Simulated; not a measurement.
# Starting-point dependence of the GW gap of Ge3N4 (P6_3/m), part 2 of 2

One-shot GW is not self-consistent; how far does the start matter for Ge3N4 (P6_3/m)?

G0W0 on several functionals, plane waves, PAW. Known limits of the many-body steps: not at the basis limit; no spin-orbit coupling; coarse k mesh.

So far. Step 2 (G0W0 on PBE): The gap on the mesh goes from 2.16 eV to 3.64 eV, a correction of +1.48 eV. Between the two edge states, bare exchange in place of the xc potential would open the gap by 9.06 eV, and correlation takes back 7.58 eV.

In doubt: masses and optical values from hybrid runs of this build are listed as unsure (steps 3, 4), which bears on the screening that GW takes from such a start.

## (3) G0W0 on HSE06

The same correction from a different start measures what one shot leaves open.

This step: G0W0 on HSE06, plane waves, PAW.

input.yaml

```yaml
crystal:
  lattice:
    - [8.0509314886, 0.0, 0.0]
    - [-4.0254657443, 6.9723111933, 0.0]
    - [0.0, 0.0, 3.08352139]
  atoms:
    - { symbol: Ge, position: [0.8291483, 0.2354845, 0.75] }
    - { symbol: Ge, position: [0.5936638, 0.8291483, 0.25] }
    - { symbol: Ge, position: [0.2354845, 0.4063362, 0.25] }
    - { symbol: Ge, position: [0.7645155, 0.5936638, 0.75] }
    - { symbol: Ge, position: [0.4063362, 0.1708517, 0.75] }
    - { symbol: Ge, position: [0.1708517, 0.7645155, 0.25] }
    - { symbol: "N", position: [0.66666667, 0.33333333, 0.75] }
    - { symbol: "N", position: [0.33333333, 0.66666667, 0.25] }
    - { symbol: "N", position: [0.6696316, 0.97271698, 0.75] }
    - { symbol: "N", position: [0.69691462, 0.6696316, 0.25] }
    - { symbol: "N", position: [0.97271698, 0.30308538, 0.25] }
    - { symbol: "N", position: [0.02728302, 0.69691462, 0.75] }
    - { symbol: "N", position: [0.3303684, 0.02728302, 0.25] }
    - { symbol: "N", position: [0.30308538, 0.3303684, 0.75] }
kpoints:
  mp_grid: { grid: [3, 3, 4] }
hamiltonian:
  xc: hse06
scf:
  occupations: { method: fixed }
gw:
  n_empty_bands: 369
  ecut_chi: 96
  qp_bands: [v4, c4]
  qp_kpoints: band_edges
  screening: { model: contour_deformation }
```

Command:

```console
$ dft run input.yaml --threads 2 --pin off --max-ram 92160MiB --backend cuda --events-out ev --progress --plain --runs-dir out --devices 1 --max-vram 13GiB  # rebuilt from the run's record
```

Numbers of over 12 decimals in the logs are rounded to 6 here.

The log of the run:

```text
GPUs: using 1 of 1 available (devices: 1).
[...]
davidson cushion auto → on  (no smearing: the cushion is to keep the highest requested band from converging to the state above it; pin scf.eigensolver.cushion to override)
[...]
GPU FFT provider: cuFFT
GPU libraries: cuBLAS 13.8.2, cuFFT 12.4.0, cuSOLVER 12.3.4
Crystal: 14 atoms, lattice volume = 173.089 Å³
Basis set: ecut = 420 eV, 3377 PW (Γ)
Bands: 76, of which v1, the nominal top of the filled ones, is band 62 counted from 1 (61 counted from 0)
Symmetry: 12 space group operations
[...]
k-points: 9 of 36
[...]
GPU buffer pool allocated for 69984 grid points (all kernels)
[...]
SCF iter   1: F=—  HF=-28841.850746 eV  |F-HF|=—  |Δ(HF+E_count)|=         —  Δρ=2.49e-3  dr2=1.19e-2  ethr=1.77e-3  ⟨swp⟩=7.0  Hψ=3009  notcnv=0
[...]
SCF iter   4: F=-28841.853632 eV  HF=-28841.853744 eV  |F-HF|=1.12e-4  |Δ(HF+E_count)|=   3.50e-4  Δρ=3.93e-4  dr2=2.54e-4  ethr=4.10e-7  ⟨swp⟩=3.3  Hψ=1871  notcnv=0
SCF 1 stopped early in 4 iterations: F = -28841.853632 eV  dr2 = 2.54e-4
[...]
GPU FFT provider: cuFFT
GPU libraries: cuBLAS 13.8.2, cuFFT 12.4.0, cuSOLVER 12.3.4
[...]
GPU buffer pool allocated for 69984 grid points (all kernels)
[...]
Frozen-core exchange: fock
[...]
Internal energy: -28847.096909 eV  (E = F + TS)
E sigma→0 (E₀):  -28847.096909 eV
Fermi energy:    7.929239 eV
[...]
--- Band table (eV; the first three rows and the last of 9) ---
  k-point 0: bands = [... 58 lower, 7.1250, 7.4504, 7.7170, 7.9292, 11.6051, 12.9902, 12.9902, 13.1164, ... 3 higher]
  k-point 1: bands = [... 58 lower, 6.7636, 6.9269, 6.9269, 7.7658, 13.8028, 14.1803, 14.1803, 15.6642, ... 3 higher]
  k-point 2: bands = [... 58 lower, 6.6187, 6.6187, 6.6436, 6.6436, 13.7532, 13.7532, 13.7532, 13.7532, ... 3 higher]
  k-point 8: bands = [... 58 lower, 6.8363, 6.8363, 6.8988, 6.8988, 13.4953, 13.4953, 14.5448, 14.5448, ... 3 higher]
  guard bands above this table: 7 of the run's 76 bands. The solve was not asked for them (output.publish_guard_bands: true or output.eigenvalues: true publishes all)
[...]
0    59      7.1250   -22.4741     3.0578   -19.4593  0.8065     7.1681     7.1681  root
     0    60      7.4504   -22.0005     3.4308   -18.6386  0.7983     7.5193     7.5193  root
     0    61      7.7170   -22.3623     3.3607   -19.0822  0.7997     7.7976     7.7976  root
     0    62      7.9292   -22.5032     3.4563   -19.1496  0.7985     8.0318     8.0319  root
     0    63     11.6051   -12.1141    -3.6953   -16.5461  0.8348    12.3447    12.3417  root
     0    64     12.9902   -10.5447    -4.0504   -15.2908  0.8364    13.6888    13.6858  root
     0    65     12.9902   -10.5447    -4.0504   -15.2908  0.8364    13.6888    13.6858  root
     0    66     13.1164    -8.9682    -4.0856   -13.6211  0.8442    13.6858    13.6837  root
[...]
8    63     13.4953   -10.3466    -4.0551   -15.0613  0.8395    14.1577    14.1550  root
     8    64     13.4953   -10.3466    -4.0551   -15.0613  0.8395    14.1577    14.1550  root
     8    65     14.5448   -10.2551    -4.1039   -15.0686  0.8349    15.2577    15.2544  root
     8    66     14.5448   -10.2551    -4.1039   -15.0686  0.8349    15.2577    15.2544  root
[key lines of the parts left out:]
Free energy (F): -28847.096909 eV
```

Run time: 64 s. Hardware: 1 × NVIDIA H100 80GB HBM3 (shared by 6 runs) with 2 threads of AMD EPYC 7R13 (Zen 3), shared host; peak memory 2.3 GiB.

This step gave:

| Item | Value |
| --- | --- |
| bands summed | 431 |
| RPA ε∞ on this mesh (eigenvalues) | 3.929, 3.929, 4.335 |
| plane waves in the screening matrix | 377 |
| q-points in the mesh | 36 |
| G0W0 gap on the mesh | 4.310 eV |
| k of the valence top | 0, 0, 0 |
| k of the conduction bottom | 0, 0, 0 |
| starting gap on the mesh | 3.676 eV |
| Z at the valence top | 0.7985 |
| Z at the conduction bottom | 0.8348 |
| least direct G0W0 gap on the computed points | 4.310 eV |

Against the run with 3×3×4 mesh, 369 empty bands, screening to 96 eV on PBE, the gap moves by +0.67 eV, while the start moved by +1.52 eV.

## (4) G0W0 on PBE0

This step: G0W0 on PBE0, plane waves, PAW.

Edit input.yaml of step 3 so:

```diff
@@ -23,3 +23,3 @@
 hamiltonian:
-  xc: hse06
+  xc: pbe0
 scf:
```

The log of the run:

```text
GPUs: using 1 of 1 available (devices: 1).
[...]
GPU FFT provider: cuFFT
GPU libraries: cuBLAS 13.8.2, cuFFT 12.4.0, cuSOLVER 12.3.4
Crystal: 14 atoms, lattice volume = 173.089 Å³
Basis set: ecut = 420 eV, 3377 PW (Γ)
Bands: 76, of which v1, the nominal top of the filled ones, is band 62 counted from 1 (61 counted from 0)
Symmetry: 12 space group operations
[...]
k-points: 9 of 36
[...]
0    65     13.3510   -10.5387    -3.9509   -14.9287  0.8448    13.7912    13.7901  root
     0    66     13.4817    -8.9577    -3.9833   -13.2442  0.8523    13.7853    13.7848  root
[...]
8    63     13.8583   -10.3363    -3.9561   -14.6911  0.8477    14.2578    14.2570  root
     8    64     13.8583   -10.3363    -3.9561   -14.6911  0.8477    14.2578    14.2570  root
     8    65     14.9161   -10.2433    -4.0003   -14.6884  0.8435    15.3621    15.3609  root
     8    66     14.9161   -10.2433    -4.0003   -14.6884  0.8435    15.3621    15.3609  root
[key lines of the parts left out:]
Free energy (F): -28847.665725 eV
Fermi energy:    7.534177 eV
```

Wall time 2.1 min (1 × NVIDIA H100 80GB HBM3 (shared by 6 runs) with 2 threads); peak memory 2.3 GiB.

Numbers from this step:

```yaml
bands_summed: 431
rpa_eps_infinity_on_this_mesh_eigenvalues: 3.708, 3.708, 4.055
plane_waves_in_the_screening_matrix: 377
g0w0_gap_on_the_mesh: 4.519 eV
k_of_the_valence_top: 0, 0, 0
k_of_the_conduction_bottom: 0, 0, 0
starting_gap_on_the_mesh: 4.409 eV
least_direct_g0w0_gap_on_the_computed_points: 4.519 eV
```

Against the run with 3×3×4 mesh, 369 empty bands, screening to 96 eV on HSE06, the gap moves by +0.21 eV, while the start moved by +0.73 eV.

## (5) Side by side

All on the 3×3×4 mesh with 369 empty bands and screening to 96 eV. Times are wall times on 1 × NVIDIA H100 80GB HBM3 (shared by 6 runs) with 2 threads of AMD EPYC 7R13 (Zen 3), shared host, good to a factor of about two.

| start | starting gap (eV) | shift (eV) | G0W0 gap (eV) | RPA ε∞ (harmonic mean) | Z (valence, conduction) | time |
| --- | --- | --- | --- | --- | --- | --- |
| PBE | 2.16 | +1.48 | 3.64 | 5.08 | 0.77, 0.81 | 18 s |
| HSE06 | 3.68 | +0.63 | 4.31 | 4.06 | 0.80, 0.83 | 64 s |
| PBE0 | 4.41 | +0.11 | 4.52 | 3.82 | 0.81, 0.84 | 2.1 min |

The parts of the quasiparticle energy at the two band edges (eV; QP = start + Σx + Σc − Vxc):

| run | edge | start | Σx | Σc | Vxc | Z | QP |
| --- | --- | --- | --- | --- | --- | --- | --- |
| PBE | valence top | 8.88 | -22.51 | 3.79 | -18.24 | 0.77 | 8.41 |
| PBE | conduction bottom | 11.04 | -12.85 | -3.79 | -17.65 | 0.81 | 12.05 |
| HSE06 | valence top | 7.93 | -22.50 | 3.46 | -19.15 | 0.80 | 8.03 |
| HSE06 | conduction bottom | 11.61 | -12.11 | -3.70 | -16.55 | 0.83 | 12.34 |
| PBE0 | valence top | 7.53 | -22.51 | 3.34 | -19.55 | 0.81 | 7.92 |
| PBE0 | conduction bottom | 11.94 | -12.10 | -3.61 | -16.21 | 0.84 | 12.44 |

For a hybrid start, Vxc holds its share of exact exchange.

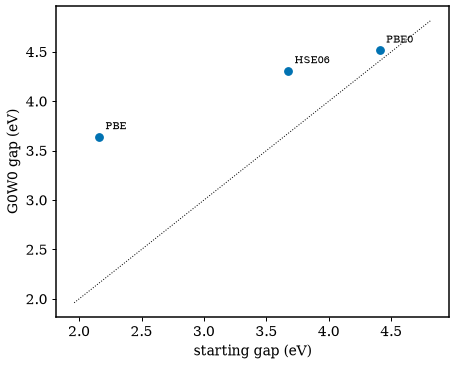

G0W0 gap against starting gap; on the dotted line the correction would vanish.

## (6) Outcome

```
G0W0@PBE     : 3.64 eV (start 2.16 eV)
G0W0@HSE06   : 4.31 eV (start 3.68 eV)
G0W0@PBE0    : 4.52 eV (start 4.41 eV)
known limits : not at the basis limit; no spin-orbit coupling; coarse k mesh
```

**Reading.** The starting gaps span 2.25 eV and the G0W0 gaps 0.88 eV. Between PBE and PBE0, 0.88 eV of the 2.25 eV survives, 39 %. PBE0 screens less than PBE (ε∞ 3.82 against 5.08). Of the 0.88 eV by which its G0W0 gap is higher, the correlation part gives +0.63 eV, and exchange with the one-particle terms, which follow the orbitals, +0.25 eV. The smallest correction, +0.11 eV, is on PBE0, the start nearest to reproducing itself. Bands and cutoff are finite, so the gap is not at the basis limit. The miss can reach some tenths of an eV and take either sign; the mesh is an error of its own. The 3×3×4 mesh is coarse for this cell (its supercell is 12 Å along the shortest edge). The RPA ε∞ on it, from the PBE start, is 4.89 and 5.52; such meshes misread the long-range screening, most where the gap is narrow. The program warns that the mesh is coarse for exact exchange, which bears on the hybrid start's gap. The many-body steps are scalar-relativistic: spin-orbit coupling is not in them.

[Paths, hosts, dates, memory and timing lines, banners, echoed tables and standing remarks are left out of the program output.]

[Logs are printed without paths, hosts, clocks, repeated set-up lines and the standing remarks that a program may print on its own settings, such as how far it seeks lower states.]

[Runs of the session that timed out or met a known fault of the program may be left out.]

[Cells called generated may have been cut or substituted from an entry of the Crystallography Open Database or the Materials Project.]

[Hosts, paths, dates, database ids (printed as entryN), source tags and the programs' standing remarks are cut or masked in the printed files.]
